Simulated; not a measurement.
# SrTiO3: a test of stability by relaxation, part 2 of 4

This session takes SrTiO3 and sets out to relax the cell and disturb the structure and relax it again.

DFT PBE+U, scalar-relativistic, plane waves, PAW.

### 3 The relaxation

The input, input.yaml:

```yaml
crystal:
  lattice:
    - [3.905, 0.0, 0.0]
    - [0.0, 3.905, 0.0]
    - [0.0, 0.0, 3.905]
  atoms:
    - { symbol: Sr, position: [0.0, 0.0, 0.0] }
    - { symbol: Ti, position: [0.5, 0.5, 0.5] }
    - { symbol: O, position: [0.0, 0.5, 0.5] }
    - { symbol: O, position: [0.5, 0.0, 0.5] }
    - { symbol: O, position: [0.5, 0.5, 0.0] }
basis:
  ecutwfc: 420
kpoints:
  mp_grid: { grid: [8, 8, 8] }
hamiltonian:
  xc: pbe
  hubbard: { sites: [{ species: Ti, l: d, u_eff: 4.0 }] }
scf:
  occupations: { method: gaussian, width: 0.02 }
output:
  forces: true
  stress: true
  eigenvalues: true
relax:
  adjacent_minimum: "off"
  f_tol: 0.005
  max_steps: 80
  cell: { stress_tol: 0.05 }
```

Run with:

```console
$ dft run input.yaml --threads 1 --pin off --max-ram 2560MiB --backend cpu --events-out ev --progress --plain --runs-dir out
```

The log of the run:

```text
Warning: RAYON_NUM_THREADS=1 ignored (pool sized by the plan → 1); use --threads N
Sr: projections on atomic orbitals take those of the free atom [Ar 3d10] 4s2 4p6 5s2, of charge +0.00 (hamiltonian.pseudopotentials.projection_atoms); the dataset's partial waves leave at most 2.8e-6 of an orbital's norm unspanned inside its sphere
Ti: projections on atomic orbitals take those of the free atom [Ne] 3s2 3p6 3d2 4s2, of charge +0.00 (hamiltonian.pseudopotentials.projection_atoms); the dataset's partial waves leave at most 4.1e-7 of an orbital's norm unspanned inside its sphere
O: projections on atomic orbitals take those of the free atom [He] 2s2 2p4, of charge +0.00 (hamiltonian.pseudopotentials.projection_atoms); the dataset's partial waves leave at most 1.9e-8 of an orbital's norm unspanned inside its sphere
Engine: dft, x86_64-unknown-linux-gnu
Pseudopotentials: kind: paw
Pseudopotential: Sr, paw, valence charge 10, recommended cutoff 420 eV (normal), Sr.paw
Pseudopotential: Ti, paw, valence charge 12, recommended cutoff 420 eV (normal), Ti.paw
Pseudopotential: O, paw, valence charge 6, recommended cutoff 420 eV (normal), O.paw
Functional definition: PBE
  parameter kappa = 0.804
  parameter beta = 0.06672455060314922
  exchange = pbe_x(kappa = kappa, mu = beta*pi^2/3)
  correlation = pbe_c(beta = beta)
Crystal: 5 atoms, lattice volume = 59.547 Å³
Basis set: ecut = 420 eV, 1189 PW (Γ), exchange–correlation on 54×54×54 points (8 copies of the dense FFT grid, shifted against one another)
Bands: 25, of which v1, the nominal top of the filled ones, is band 20 counted from 1 (19 counted from 0)
Symmetry: 48 space group operations
Space group: Pm-3m (ITA 221), of the structure as read, at distance tolerance 3.9e-5 Å
k-points: 35 of 512
Non-local potential: Sr, projectors of the file, l = 0: 3, l = 1: 2, l = 2: 2
Non-local potential: Ti, projectors of the file, l = 0: 3, l = 1: 2, l = 2: 3, l = 3: 1
Non-local potential: O, projectors of the file, l = 0: 2, l = 1: 2, l = 2: 1
PAW form: soft (Blöchl's): semilocal exchange-correlation on the pseudo side does not see the compensation charge
PAW one-centre angular grid: Sr, 110 points (default); XC on 64 Gauss nodes
PAW one-centre angular grid: Ti, 590 points (default); XC on 64 Gauss nodes
PAW one-centre angular grid: O, 110 points (default); XC on 64 Gauss nodes
Initial density: superposition of atomic densities (chi_scale 0.1, normalization cell, long waves kept (reshape's long-wave potential 0.00 eV rms))
Initial wavefunctions: pseudopotential atomic-orbital guess
Functional: x = pbe(κ = 0.804, μ = 0.2195149727645171), c = pbe(β = 0.06672455060314922)
SCF iter   1: F=—  HF=-7751.454772 eV  |F-HF|=—  |Δ(HF+E_count)|=         —  Δρ=6.28e-2  dr2=2.81e0  ethr=3.10e-3  ⟨swp⟩=7.6  Hψ=4722  notcnv=0
preconditioner: auto → Resta (q_TF=auto, 2.553 Å⁻¹)  ε∞=4.8  [insulator: Δε(μ)=3.358 eV  Ē_g=13.505 eV  σ=0.020 eV  W_gap=1.00  n_scr=18 (ndim 8)  ℏωp=26.4 eV  f_vac=0.000  D(μ)=0.00/eV (n_scr^D=0)  ε∞_Penn≈4.8]
SCF iter   2: F=—  HF=-7751.003093 eV  |F-HF|=—  |Δ(HF+E_count)|=   4.52e-1  Δρ=3.53e-2  dr2=5.20e-1  ethr=3.10e-3  ⟨swp⟩=2.9  Hψ=2007  notcnv=0  defer=35
SCF iter   3: F=—  HF=-7750.962925 eV  |F-HF|=—  |Δ(HF+E_count)|=   4.02e-2  Δρ=1.57e-2  dr2=1.51e-1  ethr=1.30e-3  ⟨swp⟩=2.4  Hψ=1387  notcnv=0  defer=35
SCF iter   4: F=—  HF=-7750.975089 eV  |F-HF|=—  |Δ(HF+E_count)|=   1.22e-2  Δρ=5.46e-3  dr2=1.19e-2  ethr=3.77e-4  ⟨swp⟩=2.3  Hψ=1551  notcnv=0  defer=35
SCF iter   5: F=—  HF=-7750.978942 eV  |F-HF|=—  |Δ(HF+E_count)|=   3.85e-3  Δρ=1.40e-3  dr2=9.84e-4  ethr=2.97e-5  ⟨swp⟩=2.2  Hψ=1430  notcnv=0  defer=35
SCF iter   6: F=—  HF=-7750.979350 eV  |F-HF|=—  |Δ(HF+E_count)|=   4.08e-4  Δρ=3.05e-4  dr2=5.16e-5  ethr=2.46e-6  ⟨swp⟩=2.0  Hψ=1183  notcnv=0  defer=35
SCF iter   7: F=—  HF=-7750.979388 eV  |F-HF|=—  |Δ(HF+E_count)|=   3.81e-5  Δρ=8.18e-5  dr2=5.61e-6  ethr=1.29e-7  ⟨swp⟩=2.0  Hψ=1383  notcnv=0  defer=35
SCF iter   8: F=—  HF=-7750.979389 eV  |F-HF|=—  |Δ(HF+E_count)|=   9.45e-7  Δρ=2.67e-5  dr2=5.09e-7  ethr=1.40e-8  ⟨swp⟩=2.9  Hψ=1680  notcnv=0  defer=35
SCF iter   9: F=-7750.979389 eV  HF=-7750.979389 eV  |F-HF|=2.12e-8  |Δ(HF+E_count)|=   2.06e-8  Δρ=7.43e-6  dr2=3.65e-8  ethr=2.50e-10  ⟨swp⟩=11.1  Hψ=4112  notcnv=0
SCF 1 converged in 9 iterations: F = -7750.979389 eV  dr2 = 3.65e-8
relax step   1: F+E_penalty+E_count = -7750.97938912 eV  Δ(F+E_penalty+E_count) = +0.000e0 eV  max|allowed force component| = 9.109e-29 eV/Å  Δτ_max = 0.0000 Å  P = +5.824 GPa  Ω = 59.547 Å³  (9 SCF iters, dr2 threshold 1.00e-7 eV, accepted)
Crystal: 5 atoms, lattice volume = 61.277 Å³
Basis set: ecut = 420 eV, 1213 PW (Γ), exchange–correlation on 54×54×54 points (8 copies of the dense FFT grid, shifted against one another)
Initial density: handed on by an earlier stage of this run
Initial wavefunctions: those handed on with the density
iter 1 solved again at ethr=1.85e-5 eV; its pass at ethr=3.10e-3 eV (dr2=7.40e-3 eV) is discarded
SCF iter   1: F=—  HF=-7751.007554 eV  |F-HF|=—  |Δ(HF+E_count)|=         —  Δρ=4.09e-3  dr2=7.97e-3  ethr=1.85e-5  ⟨swp⟩=2.0  Hψ=4985  notcnv=0
preconditioner: auto → Resta (q_TF=auto, 2.541 Å⁻¹)  ε∞=5.6  [insulator: Δε(μ)=2.260 eV  Ē_g=12.127 eV  σ=0.020 eV  W_gap=1.00  n_scr=18 (ndim 8)  ℏωp=26.0 eV  f_vac=0.000  D(μ)=0.00/eV (n_scr^D=0)  ε∞_Penn≈5.6]
SCF iter   2: F=—  HF=-7751.006241 eV  |F-HF|=—  |Δ(HF+E_count)|=   1.31e-3  Δρ=1.79e-3  dr2=1.63e-3  ethr=1.85e-5  ⟨swp⟩=2.1  Hψ=1573  notcnv=0
SCF iter   3: F=—  HF=-7751.006077 eV  |F-HF|=—  |Δ(HF+E_count)|=   1.63e-4  Δρ=7.11e-4  dr2=1.92e-4  ethr=4.07e-6  ⟨swp⟩=2.4  Hψ=1454  notcnv=0
SCF iter   4: F=—  HF=-7751.006140 eV  |F-HF|=—  |Δ(HF+E_count)|=   6.30e-5  Δρ=1.63e-4  dr2=1.31e-5  ethr=4.80e-7  ⟨swp⟩=2.8  Hψ=1649  notcnv=0
SCF iter   5: F=—  HF=-7751.006153 eV  |F-HF|=—  |Δ(HF+E_count)|=   1.21e-5  Δρ=4.89e-5  dr2=1.17e-6  ethr=3.28e-8  ⟨swp⟩=2.1  Hψ=1377  notcnv=0
SCF iter   6: F=-7751.006154 eV  HF=-7751.006154 eV  |F-HF|=3.00e-8  |Δ(HF+E_count)|=   1.05e-6  Δρ=5.61e-6  dr2=2.13e-8  ethr=1.25e-9  ⟨swp⟩=6.1  Hψ=3822  notcnv=0
SCF 2 converged in 6 iterations: F = -7751.006154 eV  dr2 = 2.13e-8
relax step   2: F+E_penalty+E_count = -7751.00615359 eV  Δ(F+E_penalty+E_count) = -2.676e-2 eV  max|allowed force component| = 4.560e-29 eV/Å  Δτ_max = 0.0000 Å  P = +0.407 GPa  Ω = 61.277 Å³  energy of the carried Pulay correction = -6.198e-3 eV  (6 SCF iters, dr2 threshold 5.00e-7 eV, accepted)
Crystal: 5 atoms, lattice volume = 61.411 Å³
iter 1 solved again at ethr=1.21e-7 eV; its pass at ethr=3.10e-3 eV (dr2=4.85e-5 eV) is discarded
SCF iter   1: F=—  HF=-7751.005865 eV  |F-HF|=—  |Δ(HF+E_count)|=         —  Δρ=3.02e-4  dr2=4.36e-5  ethr=1.21e-7  ⟨swp⟩=2.1  Hψ=4564  notcnv=0
preconditioner: auto → Resta (q_TF=auto, 2.540 Å⁻¹)  ε∞=5.6  [insulator: Δε(μ)=2.297 eV  Ē_g=12.135 eV  σ=0.020 eV  W_gap=1.00  n_scr=18 (ndim 8)  ℏωp=26.0 eV  f_vac=0.000  D(μ)=0.00/eV (n_scr^D=0)  ε∞_Penn≈5.6]
SCF iter   2: F=—  HF=-7751.005858 eV  |F-HF|=—  |Δ(HF+E_count)|=   6.93e-6  Δρ=1.34e-4  dr2=9.20e-6  ethr=1.09e-7  ⟨swp⟩=2.0  Hψ=1396  notcnv=0
SCF iter   3: F=—  HF=-7751.005858 eV  |F-HF|=—  |Δ(HF+E_count)|=   8.43e-7  Δρ=5.34e-5  dr2=1.11e-6  ethr=2.30e-8  ⟨swp⟩=2.5  Hψ=1481  notcnv=0
SCF iter   4: F=-7751.005858 eV  HF=-7751.005858 eV  |F-HF|=7.23e-8  |Δ(HF+E_count)|=   4.70e-7  Δρ=1.22e-5  dr2=7.78e-8  ethr=1.04e-9  ⟨swp⟩=5.7  Hψ=3542  notcnv=0
SCF 3 converged in 4 iterations: F = -7751.005858 eV  dr2 = 7.78e-8
relax step   3: F+E_penalty+E_count = -7751.00585809 eV  Δ(F+E_penalty+E_count) = +2.955e-4 eV  max|allowed force component| = 1.441e-29 eV/Å  Δτ_max = 0.0000 Å  P = +0.018 GPa  Ω = 61.411 Å³  energy of the carried Pulay correction = -6.671e-3 eV  (4 SCF iters, dr2 threshold 4.14e-7 eV, accepted)
Initial wavefunctions: pseudopotential atomic-orbital guess (no wavefunctions were taken with the density)
iter 1 solved again at ethr=3.77e-7 eV; its pass at ethr=3.10e-3 eV (dr2=1.51e-4 eV) is discarded
SCF iter   1: F=—  HF=-7751.013531 eV  |F-HF|=—  |Δ(HF+E_count)|=         —  Δρ=3.64e-4  dr2=8.18e-6  ethr=3.77e-7  ⟨swp⟩=3.8  Hψ=7096  notcnv=0
preconditioner: auto → Resta (q_TF=auto, 2.540 Å⁻¹)  ε∞=5.6  [insulator: Δε(μ)=2.302 eV  Ē_g=12.137 eV  σ=0.020 eV  W_gap=1.00  n_scr=18 (ndim 8)  ℏωp=26.0 eV  f_vac=0.000  D(μ)=0.00/eV (n_scr^D=0)  ε∞_Penn≈5.6]
SCF iter   2: F=—  HF=-7751.013796 eV  |F-HF|=—  |Δ(HF+E_count)|=   2.65e-4  Δρ=1.80e-4  dr2=3.05e-6  ethr=2.05e-8  ⟨swp⟩=2.0  Hψ=1400  notcnv=0
SCF iter   3: F=—  HF=-7751.013869 eV  |F-HF|=—  |Δ(HF+E_count)|=   7.32e-5  Δρ=8.29e-5  dr2=5.15e-7  ethr=7.62e-9  ⟨swp⟩=2.6  Hψ=1349  notcnv=0
SCF iter   4: F=—  HF=-7751.013886 eV  |F-HF|=—  |Δ(HF+E_count)|=   1.68e-5  Δρ=7.85e-6  dr2=1.33e-8  ethr=1.29e-9  ⟨swp⟩=2.1  Hψ=1419  notcnv=0
SCF iter   5: F=—  HF=-7751.013886 eV  |F-HF|=—  |Δ(HF+E_count)|=   5.14e-8  Δρ=1.65e-6  dr2=1.81e-9  ethr=3.31e-11  ⟨swp⟩=2.4  Hψ=1370  notcnv=0
SCF iter   6: F=—  HF=-7751.013886 eV  |F-HF|=—  |Δ(HF+E_count)|=   5.15e-9  Δρ=4.79e-7  dr2=1.52e-10  ethr=4.52e-12  ⟨swp⟩=2.3  Hψ=1355  notcnv=0
SCF iter   7: F=-7751.013886 eV  HF=-7751.013886 eV  |F-HF|=1.82e-12  |Δ(HF+E_count)|=  8.00e-11  Δρ=1.06e-7  dr2=6.85e-12  ethr=1.00e-12  ⟨swp⟩=5.0  Hψ=3267  notcnv=0
SCF 4 converged in 7 iterations: F = -7751.013886 eV  dr2 = 6.85e-12
relax step   4: F+E_penalty+E_count = -7751.01388612 eV  Δ(F+E_penalty+E_count) = -8.028e-3 eV  max|allowed force component| = 4.812e-30 eV/Å  Δτ_max = 0.0000 Å  P = +0.240 GPa  Ω = 61.411 Å³  stress off target by 2.40e-1 GPa  SCF on the basis re-selected at this cell (its energy is not comparable with the rows above)  (7 SCF iters)
basis re-selected at this cell: Δ(F+E_penalty+E_count) = -8.028e-3 eV, ΔP = +0.223 GPa vs the last step (what re-selecting the basis moved, of the pressure what is left beyond the Pulay correction that the steps carried, after the strain that the cell walked since its last selection, with what the two solves' SCF thresholds leave and, on support functions, any second-order correction that the steps lacked; it is no measure of the basis error at this ecutwfc). This SCF's stress stands 2.40e-1 GPa from its target on what of the cell is left free (relax.cell.stress_tol is 5.00e-2 GPa) and its largest allowed force component is 4.81e-30 eV/Å (relax.f_tol is 5.00e-3 eV/Å): not within both, so this SCF does not close the relaxation
Crystal: 5 atoms, lattice volume = 61.494 Å³
iter 1 solved again at ethr=4.63e-8 eV; its pass at ethr=3.10e-3 eV (dr2=1.85e-5 eV) is discarded
SCF iter   1: F=—  HF=-7751.013663 eV  |F-HF|=—  |Δ(HF+E_count)|=         —  Δρ=1.85e-4  dr2=1.66e-5  ethr=4.63e-8  ⟨swp⟩=2.2  Hψ=4541  notcnv=0
preconditioner: auto → Resta (q_TF=auto, 2.540 Å⁻¹)  ε∞=5.6  [insulator: Δε(μ)=2.296 eV  Ē_g=12.125 eV  σ=0.020 eV  W_gap=1.00  n_scr=18 (ndim 8)  ℏωp=25.9 eV  f_vac=0.000  D(μ)=0.00/eV (n_scr^D=0)  ε∞_Penn≈5.6]
SCF iter   2: F=—  HF=-7751.013660 eV  |F-HF|=—  |Δ(HF+E_count)|=   2.69e-6  Δρ=8.25e-5  dr2=3.47e-6  ethr=4.15e-8  ⟨swp⟩=2.0  Hψ=1396  notcnv=0
SCF iter   3: F=—  HF=-7751.013660 eV  |F-HF|=—  |Δ(HF+E_count)|=   3.46e-7  Δρ=3.29e-5  dr2=4.11e-7  ethr=8.67e-9  ⟨swp⟩=2.5  Hψ=1456  notcnv=0
SCF iter   4: F=-7751.013660 eV  HF=-7751.013660 eV  |F-HF|=2.16e-8  |Δ(HF+E_count)|=   1.44e-7  Δρ=7.22e-6  dr2=2.59e-8  ethr=3.61e-10  ⟨swp⟩=5.7  Hψ=3661  notcnv=0
SCF 5 converged in 4 iterations: F = -7751.013660 eV  dr2 = 2.59e-8
relax step   5: F+E_penalty+E_count = -7751.01365989 eV  Δ(F+E_penalty+E_count) = +2.262e-4 eV  max|allowed force component| = 8.572e-30 eV/Å  Δτ_max = 0.0000 Å  P = +0.008 GPa  Ω = 61.494 Å³  energy of the carried Pulay correction = -2.907e-4 eV  (4 SCF iters, dr2 threshold 1.45e-7 eV, accepted)
iter 1 solved again at ethr=3.63e-7 eV; its pass at ethr=3.10e-3 eV (dr2=1.45e-4 eV) is discarded
SCF iter   1: F=—  HF=-7751.013704 eV  |F-HF|=—  |Δ(HF+E_count)|=         —  Δρ=1.40e-4  dr2=2.86e-7  ethr=3.63e-7  ⟨swp⟩=3.8  Hψ=7107  notcnv=0
preconditioner: auto → Resta (q_TF=auto, 2.540 Å⁻¹)  ε∞=5.6  [insulator: Δε(μ)=2.298 eV  Ē_g=12.127 eV  σ=0.020 eV  W_gap=1.00  n_scr=18 (ndim 8)  ℏωp=25.9 eV  f_vac=0.000  D(μ)=0.00/eV (n_scr^D=0)  ε∞_Penn≈5.6]
SCF iter   2: F=—  HF=-7751.013788 eV  |F-HF|=—  |Δ(HF+E_count)|=   8.44e-5  Δρ=7.10e-5  dr2=7.46e-8  ethr=7.16e-10  ⟨swp⟩=2.7  Hψ=1554  notcnv=0
SCF iter   3: F=—  HF=-7751.013818 eV  |F-HF|=—  |Δ(HF+E_count)|=   3.01e-5  Δρ=7.44e-6  dr2=2.59e-8  ethr=1.86e-10  ⟨swp⟩=2.0  Hψ=1379  notcnv=0
SCF iter   4: F=—  HF=-7751.013818 eV  |F-HF|=—  |Δ(HF+E_count)|=   2.24e-8  Δρ=1.68e-6  dr2=1.61e-9  ethr=6.47e-11  ⟨swp⟩=2.0  Hψ=1185  notcnv=0
SCF iter   5: F=—  HF=-7751.013818 eV  |F-HF|=—  |Δ(HF+E_count)|=   1.90e-9  Δρ=1.17e-6  dr2=5.28e-10  ethr=4.02e-12  ⟨swp⟩=2.1  Hψ=1545  notcnv=0
SCF iter   6: F=-7751.013818 eV  HF=-7751.013818 eV  |F-HF|=2.91e-11  |Δ(HF+E_count)|=   3.38e-9  Δρ=3.27e-7  dr2=4.09e-11  ethr=1.00e-12  ⟨swp⟩=3.9  Hψ=3897  notcnv=0
SCF 6 converged in 6 iterations: F = -7751.013818 eV  dr2 = 4.09e-11
relax step   6: F+E_penalty+E_count = -7751.01381819 eV  Δ(F+E_penalty+E_count) = -1.583e-4 eV  max|allowed force component| = 7.064e-30 eV/Å  Δτ_max = 0.0000 Å  P = +0.012 GPa  Ω = 61.494 Å³  stress off target by 1.17e-2 GPa  SCF on the basis re-selected at this cell (its energy is not comparable with the rows above)  (6 SCF iters)
basis re-selected at this cell: Δ(F+E_penalty+E_count) = -1.583e-4 eV, ΔP = +0.003 GPa vs the last step (what re-selecting the basis moved, of the pressure what is left beyond the Pulay correction that the steps carried, after the strain that the cell walked since its last selection, with what the two solves' SCF thresholds leave and, on support functions, any second-order correction that the steps lacked; it is no measure of the basis error at this ecutwfc). This SCF's stress stands 1.17e-2 GPa from its target on what of the cell is left free (relax.cell.stress_tol is 5.00e-2 GPa) and its largest allowed force component is 7.06e-30 eV/Å (relax.f_tol is 5.00e-3 eV/Å): within both
SCF converged after 6 iterations
Free energy (F): -7751.013818 eV
Harris-Foulkes:  -7751.013818 eV  (|F-HF|=2.91e-11)
Internal energy: -7751.013818 eV  (E = F + TS)
E sigma→0 (E₀):  -7751.013818 eV
Fermi energy:    10.873726 eV
--- Per-component energies (eV) ---
  E_band       = -225.073883
  E_kinetic    = 1044.888843
  E_local      = -2418.604748  (includes V_loc(G=0)·N_el)
  E_nonlocal   = 346.319942
  E_hartree    = 842.081366
  E_xc         = -496.072186
  E_vxc        = -571.662399  (∫ρ·V_xc dr)
  E_hubbard    = 3.359409  (on-site DFT+U / exact-exchange correction)
  E_vhub       = 2.323740  (the Hubbard potential's part of the band-sum identity)
  E_paw        = -4212.533937  (= ΣΔE_a)
  E_vpaw       = -312.509241  (= ΣTr[D̂ρ^β])
  E_aug_tail   = 0.007482  (compensation charges beyond the density's cutoff)
  E_ewald      = -2860.459991
  E_smearing   = -0.000000  (= −TS)
  E_closure    = -0.000000  (closes the sum)
  Σ components = -7751.013818   (vs F -7751.013818, Δ=0.00e0)
--- Forces (eV/Å), atoms counted from 1 ---
  atom   1  Sr    -0.00000000     0.00000000     0.00000000
  atom   2  Ti    -0.00000000    -0.00000000     0.00000000
  atom   3  O      0.00000000    -0.00000000    -0.00000000
  atom   4  O      0.00000000    -0.00000000     0.00000000
  atom   5  O     -0.00000000     0.00000000     0.00000000
  max |Σ_I F_I| component: 6.77e-30 eV/Å
--- Stress (GPa, compression-positive) ---
        0.011727      -0.000000      -0.000000
       -0.000000       0.011727       0.000000
        0.000000       0.000000       0.011727
  P = ⅓ Tr σ = 0.0117 GPa (0.117 kbar)
--- Band table (eV; the first three rows and the last of 35) ---
  k-point 0: bands = ["-47.9115", "-24.0977", "-24.0977", "-24.0977", "-23.1434", "-7.6487", "-6.5717", "-6.5717", "-5.1316", "-5.1316", "-5.1316", "6.8090", "6.8090", "6.8090", "8.5884", "8.5884", "8.5884", "9.2981", "9.2981", "9.2981", "12.0229", "12.0229", "12.0229", "13.5734", "13.5734"]
  k-point 1: bands = ["-47.9113", "-24.1065", "-24.0974", "-24.0974", "-23.1390", "-7.6511", "-6.5935", "-6.5672", "-5.1246", "-5.1246", "-5.0305", "6.6091", "6.8084", "6.8084", "8.4275", "8.4275", "8.4582", "8.8495", "9.2132", "9.2132", "12.0420", "12.2964", "12.2964", "13.5821", "14.0207"]
  k-point 2: bands = ["-47.9108", "-24.1277", "-24.0966", "-24.0966", "-23.1288", "-7.6923", "-6.5701", "-6.5561", "-5.1077", "-5.1077", "-4.8226", "6.1207", "6.8109", "6.8109", "8.0529", "8.0645", "8.0645", "8.1723", "9.0701", "9.0701", "12.0892", "12.8771", "12.8771", "13.5974", "14.8306"]
  k-point 34: bands = ["-47.9087", "-24.1448", "-24.1448", "-24.1448", "-23.0910", "-6.3804", "-6.3804", "-6.3804", "-5.3498", "-5.3498", "-5.3498", "4.9576", "5.6395", "5.6395", "6.2544", "6.2544", "6.2544", "9.7246", "9.7246", "9.7246", "14.1241", "14.1241", "14.1241", "16.4788", "16.4788"]
Occupation matrices written to <dir>
--- Relaxed structure (4 steps of the walk, 4 accepted, 2 SCFs on fresh bases) ---
  F+E_penalty+E_count = -7751.01381819 eV   max|allowed force component| = 7.064e-30 eV/Å   (the final SCF, on the basis selected at the relaxed cell)
  cell:  # Å, volume = 61.4945 Å³
    - [3.9471047620094284, -5.7777898331617076e-34, -3.8518598887744713e-34]
    - [-5.7777898331617076e-34, 3.9471047620094284, 2.5679065925163143e-34]
    - [-3.8518598887744713e-34, 2.5679065925163143e-34, 3.9471047620094284]
  atoms:
    - { symbol: Sr, position: [2.761896975305715e-34, -1.0357113657394952e-34, 2.1371821832716974e-35] }
    - { symbol: Ti, position: [0.5, 0.5, 0.5] }
    - { symbol: O, position: [-4.471642721922823e-34, 0.5, 0.5] }
    - { symbol: O, position: [0.5, 3.616769848615162e-35, 0.5] }
    - { symbol: O, position: [0.5, 0.5, 2.959175330685212e-35] }
```

Wall time 21 s (1 thread of Intel Xeon Platinum 8488C (Sapphire Rapids), shared host); peak memory 0.45 GiB.

Relaxation path:

| step | energy from step 1 (eV/cell) | largest force component (eV/Å) | pressure (GPa) | volume (Å³) |
| --- | --- | --- | --- | --- |
| 1 | 0.0000 | 0.0000 | 5.82 | 59.55 |
| 2 | -0.0268 | 0.0000 | 0.41 | 61.28 |
| 3 | -0.0265 | 0.0000 | 0.02 | 61.41 |
| 4 | -0.0345 | 0.0000 | 0.24 | 61.41 |
| 5 | -0.0343 | 0.0000 | 0.01 | 61.49 |
| 6 | -0.0344 | 0.0000 | 0.01 | 61.49 |

Step 1 is the start. Steps 4, 6 each repeat the geometry before them on a plane-wave basis chosen anew, so the energy can jump there without any move.

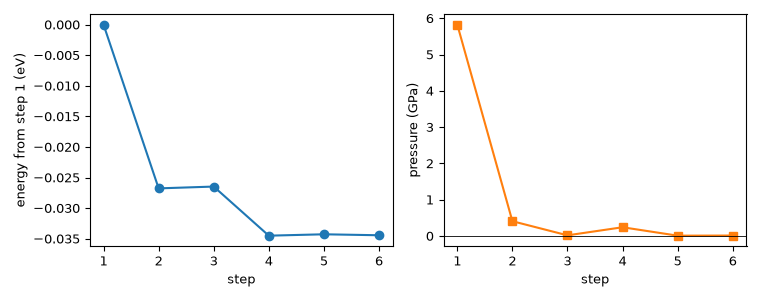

Energy and pressure along the relaxation.

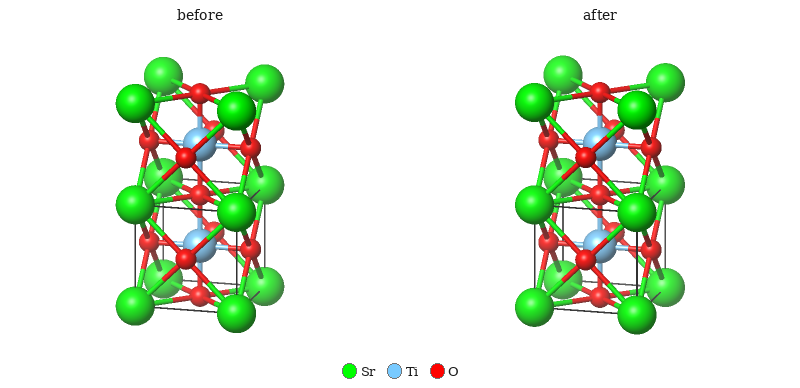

Before and after, at one scale. The change is too small to see at this scale.

|  | before | after | change |
| --- | --- | --- | --- |
| a (Å) | 3.905 | 3.947 | +1.1 % |
| b (Å) | 3.905 | 3.947 | +1.1 % |
| c (Å) | 3.905 | 3.947 | +1.1 % |
| volume (Å³/atom) | 11.91 | 12.30 | +3.3 % |
| shortest distance (Å) | 1.952 | 1.974 | +1.1 % |
| space group (0.01 Å) | Pm-3m | Pm-3m | same |

Forces and stress were held to the start's 48 operations: a distortion of lower symmetry was not tested.

[end of part 2 of 4]
